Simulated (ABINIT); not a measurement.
## Optical-spectrum calculation of LuAs (part 1 of 2)

The run: optical-spectrum calculation of LuAs (Fm-3m, 2 atoms in the cell). Method and program: Kohn-Sham DFT of a periodic cell, PBEsol, PseudoDojo NC SR PBEsol v0.4.1 standard, no spin polarisation (ABINIT 10.8.3).

The structure derives from a Materials Project entry.

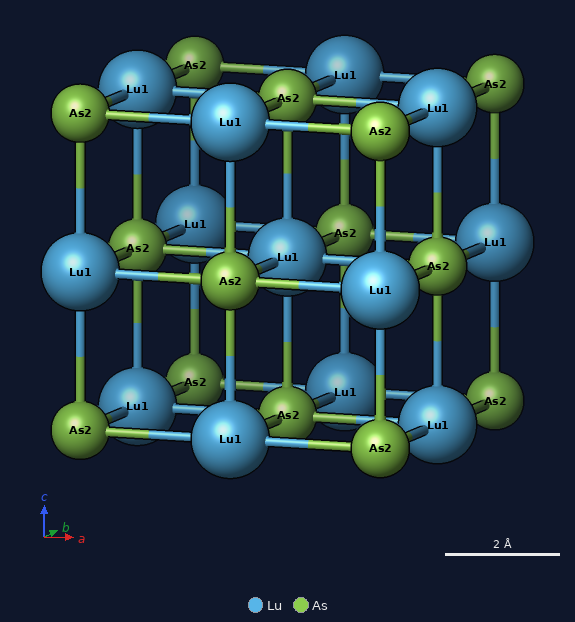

**Figure 1.** The input geometry (ball-and-stick view of the cell 4 times as large as that of the calculation, set on its symmetry axes, seen slightly off an axis; atoms are numbered from 1 in the order of the input). An atom can appear more than once, as a periodic image. Near neighbours in the periodic cell (some may lie outside the picture): Lu has 6 As at 2.84 Å; As has 6 Lu at 2.84 Å.

**Input file**
```
ndtset 3

pp_dirpath "./"
pseudos "Lu.upf, As.upf"

acell 3*1.0
rprim
     0.0000000000     5.3634032013     5.3634032013
     5.3634032013     0.0000000000     5.3634032013
     5.3634032013     5.3634032013     0.0000000000
ntypat 2
znucl 71 33
natom 2
typat 1 2
xred
            1/2            1/2            1/2
            0.0            0.0            0.0

ecut 1251.723767 eV

ngkpt 6 6 6
nshiftk 4
shiftk
     0.5000000000     0.5000000000     0.5000000000
     0.5000000000     0.0000000000     0.0000000000
     0.0000000000     0.5000000000     0.0000000000
     0.0000000000     0.0000000000     0.5000000000
istwfk *1

ixc -116133

occopt 3
tsmear 0.05 eV

nstep 80

iomode 3
prteig 0
prtebands 0

nband1 24
tolvrs1 1.0e-12
prtden1 1
prtwf1 0
kptopt1 1

iscf2 -3
getden2 1
nband2 30
nbdbuf2 4
tolwfr2 1.0e-12
nstep2 120
prtden2 0
kptopt2 1

optdriver3 8
wfk_task3 "wfk_optics_fullbz"
getwfk3 2
nband3 26
kptopt3 1
prtevk3 1
inclvkb3 2
```

**File optic.abi**
```
&FILES
 ddkfile_1 = 'runo_DS3_1_EVK.nc',
 ddkfile_2 = 'runo_DS3_2_EVK.nc',
 ddkfile_3 = 'runo_DS3_3_EVK.nc',
 wfkfile = 'runo_DS3_WFK.nc'
/
&PARAMETERS
 broadening = 0.005512,
 domega = 0.002,
 maxomega = 0.8,
 scissor = 0.000000,
 tolerance = 0.002
/
&COMPUTATIONS
 num_lin_comp = 1,
 lin_comp = 11,
 num_nonlin_comp = 0
/
```

Machine: 1 thread of AMD EPYC (Zen 3), 32 GiB of memory available, shared host.

Command:
```bash
abinit run.abi > log 2>&1
optic optic.abi > optic.log 2>&1
```

**Log**
```
.Version 10.8.3 of ABINIT
 DATASET    1 : space group Fm -3 m (#225); Bravais cF (face-center cubic)
================================================================================
 Values of the parameters that define the memory need for DATASET  1.
     intxc =       0    ionmov =       0      iscf =       7    lmnmax =       8
     lnmax =       8     mgfft =      48  mpssoang =       4    mqgrid =    3001
     natom =       2  nloc_mem =       1    nspden =       1   nspinor =       1
    nsppol =       1      nsym =      48    n1xccc =    2501    ntypat =       2
    occopt =       3   xclevel =       2
       mpw =        4620          nfft =      110592          nkpt =          28
================================================================================
================================================================================

 DATASET    2 : space group Fm -3 m (#225); Bravais cF (face-center cubic)
================================================================================
 Values of the parameters that define the memory need for DATASET  2.
     intxc =       0    ionmov =       0      iscf =      -3    lmnmax =       8
     lnmax =       8     mgfft =      48  mpssoang =       4    mqgrid =    3001
     natom =       2  nloc_mem =       1    nspden =       1   nspinor =       1
    nsppol =       1      nsym =      48    n1xccc =    2501    ntypat =       2
    occopt =       3   xclevel =       2
       mpw =        4620          nfft =      110592          nkpt =          28
================================================================================
================================================================================

 DATASET    3 : space group Fm -3 m (#225); Bravais cF (face-center cubic)
================================================================================
 Values of the parameters that define the memory need for DATASET  3.
     intxc =       0    ionmov =       0      iscf =       7    lmnmax =       8
     lnmax =       8     mgfft =      48  mpssoang =       4    mqgrid =    3001
     natom =       2  nloc_mem =       1    nspden =       1   nspinor =       1
    nsppol =       1      nsym =      48    n1xccc =    2501    ntypat =       2
    occopt =       3   xclevel =       2
       mpw =        4620          nfft =      110592          nkpt =          28
================================================================================
================================================================================

--------------------------------------------------------------------------------
------------- Echo of variables that govern the present computation ------------
--------------------------------------------------------------------------------
 -outvars: echo values of preprocessed input variables --------
            acell      1.0000000000E+00  1.0000000000E+00  1.0000000000E+00 Bohr
              amu      1.74967000E+02  7.49215900E+01
             ecut      4.60000000E+01 Hartree
           getden1          0
           getden2          1
           getden3          0
           getwfk1          0
           getwfk2          0
           getwfk3          2
             iscf1          7
             iscf2         -3
             iscf3          7
              ixc     -116133
           jdtset        1    2    3
         kptrlatt        6   -6    6     -6    6    6     -6   -6    6
          kptrlen      6.43608384E+01
            natom           2
            nband1         24
            nband2         30
            nband3         26
           nbdbuf1          0
           nbdbuf2          4
           nbdbuf3          0
           ndtset           3
            ngfft          48      48      48
             nkpt          28
            nstep1         80
            nstep2        120
            nstep3         80
             nsym          48
           ntypat           2
           occopt           3
        optdriver1          0
        optdriver2          0
        optdriver3          8
           prtden1          1
           prtden2          0
           prtden3          1
        prtebands           0
           prteig           0
           prtevk1          0
           prtevk2          0
           prtevk3          1
            prtwf1          0
            prtwf2          1
            prtwf3          1
            rprim      0.0000000000E+00  5.3634032013E+00  5.3634032013E+00
                       5.3634032013E+00  0.0000000000E+00  5.3634032013E+00
                       5.3634032013E+00  5.3634032013E+00  0.0000000000E+00
           shiftk      5.00000000E-01  5.00000000E-01  5.00000000E-01
          spgroup         225
           tolvrs1     1.00000000E-12
           tolvrs2     0.00000000E+00
           tolvrs3     0.00000000E+00
           tolwfr1     0.00000000E+00
           tolwfr2     1.00000000E-12
           tolwfr3     0.00000000E+00
           tsmear      1.83746611E-03 Hartree
            typat      1  2
         wfk_task1          0
         wfk_task2          0
         wfk_task3          7
           xangst      2.8381907451E+00  2.8381907451E+00  2.8381907451E+00
                       0.0000000000E+00  0.0000000000E+00  0.0000000000E+00
            xcart      5.3634032013E+00  5.3634032013E+00  5.3634032013E+00
                       0.0000000000E+00  0.0000000000E+00  0.0000000000E+00
             xred      5.0000000000E-01  5.0000000000E-01  5.0000000000E-01
                       0.0000000000E+00  0.0000000000E+00  0.0000000000E+00
            znucl       71.00000   33.00000

================================================================================

 chkinp: Checking input parameters for consistency, jdtset=   1.

 chkinp: Checking input parameters for consistency, jdtset=   2.

 chkinp: Checking input parameters for consistency, jdtset=   3.

================================================================================
== DATASET  1 ==================================================================

--- !DatasetInfo
iteration_state: {dtset: 1, }
dimensions: {natom: 2, nkpt: 28, mband: 24, nsppol: 1, nspinor: 1, nspden: 1, mpw: 4620, }
cutoff_energies: {ecut:  46.0, pawecutdg:  -1.0, }
electrons: {nelect:   4.00000000E+01, charge:   0.00000000E+00, occopt:   3.00000000E+00, tsmear:   1.83746611E-03, }
meta: {optdriver: 0, ionmov: 0, optcell: 0, iscf: 7, paral_kgb: 0, }
...

 Real(R)+Recip(G) space primitive vectors, cartesian coordinates (Bohr,Bohr^-1):
 R(1)=  0.0000000  5.3634032  5.3634032  G(1)= -0.0932244  0.0932244  0.0932244
 R(2)=  5.3634032  0.0000000  5.3634032  G(2)=  0.0932244 -0.0932244  0.0932244
 R(3)=  5.3634032  5.3634032  0.0000000  G(3)=  0.0932244  0.0932244 -0.0932244
 Unit cell volume ucvol=  3.0856832E+02 bohr^3
 Angles (23,13,12)=  6.00000000E+01  6.00000000E+01  6.00000000E+01 degrees

 getcut: wavevector=  0.0000  0.0000  0.0000  ngfft=  48  48  48
         ecut(hartree)=     46.000   => boxcut(ratio)=   2.07273

--- Pseudopotential description ------------------------------------------------
- pspini: atom type   1  psp file is ./Lu.upf
  71.00000  25.00000  180301                  znucl, zion, pspdat
12 -116133 3 -1 2008                          pspcod,pspxc,lmax,lloc,mmax
     nproj     2     2     2     2

- pspini: atom type   2  psp file is ./As.upf
  33.00000  15.00000  180301                  znucl, zion, pspdat
12 -116133 2 -1 1342                          pspcod,pspxc,lmax,lloc,mmax
     nproj     2     2     2     0

   2.71997108E+03                                ecore*ucvol(ha*bohr**3)
--------------------------------------------------------------------------------

================================================================================

--- !BeginCycle
iteration_state: {dtset: 1, }
solver: {iscf: 7, nstep: 80, nline: 4, wfoptalg: 0, }
tolerances: {tolvrs: 1.00E-12, }
...

     iter   Etot(hartree)      deltaE(h)  residm     vres2
 ETOT  1  -311.04269096589    -3.110E+02 1.399E+00 1.975E+05
 ETOT  2  -285.63685621913     2.541E+01 5.009E+00 5.972E+05
 ETOT  3  -335.46484780521    -4.983E+01 1.492E+00 1.270E+05
 ETOT  4  -349.51190487728    -1.405E+01 1.610E+00 2.307E+04
 ETOT  5  -350.16113963911    -6.492E-01 9.198E-02 1.967E+04
 ETOT  6  -351.14117604652    -9.800E-01 1.372E-02 1.194E+04
 ETOT  7  -351.62959566518    -4.884E-01 4.383E-03 7.723E+03
 ETOT  8  -351.56698763202     6.261E-02 8.418E-04 8.248E+03
 ETOT  9  -352.26522047711    -6.982E-01 5.243E-02 2.243E+03
 ETOT 10  -352.48694808304    -2.217E-01 1.054E-02 1.438E+02
 ETOT 11  -352.46286249538     2.409E-02 1.215E-02 4.448E+02
 ETOT 12  -352.47483129557    -1.197E-02 1.751E-03 2.940E+02
 ETOT 13  -352.49877093975    -2.394E-02 7.793E-03 2.439E+00
 ETOT 14  -352.49896444638    -1.935E-04 6.114E-04 2.058E-01
 ETOT 15  -352.49899293346    -2.849E-05 4.943E-04 5.407E-02
 ETOT 16  -352.49899556333    -2.630E-06 5.156E-04 1.806E-02
 ETOT 17  -352.49899769987    -2.137E-06 3.614E-04 1.755E-04
 ETOT 18  -352.49899772750    -2.762E-08 4.248E-04 6.908E-06
 ETOT 19  -352.49899772837    -8.703E-10 2.681E-04 4.411E-07
 ETOT 20  -352.49899772843    -6.020E-11 3.650E-04 5.922E-08
 ETOT 21  -352.49899772844    -1.478E-11 2.243E-04 1.555E-09
 ETOT 22  -352.49899772847    -2.581E-11 2.854E-04 1.722E-11
 ETOT 23  -352.49899772845     1.688E-11 1.697E-04 4.655E-12
 ETOT 24  -352.49899772844     1.364E-11 2.013E-04 1.115E-12
 ETOT 25  -352.49899772844    -5.684E-14 1.182E-04 7.852E-14

 At SCF step   25       vres2   =  7.85E-14 < tolvrs=  1.00E-12 =>converged.

 Cartesian components of stress tensor (hartree/bohr^3)
  sigma(1 1)=  1.15361010E-04  sigma(3 2)=  0.00000000E+00
  sigma(2 2)=  1.15361010E-04  sigma(3 1)=  0.00000000E+00
  sigma(3 3)=  1.15361010E-04  sigma(2 1)=  0.00000000E+00
```
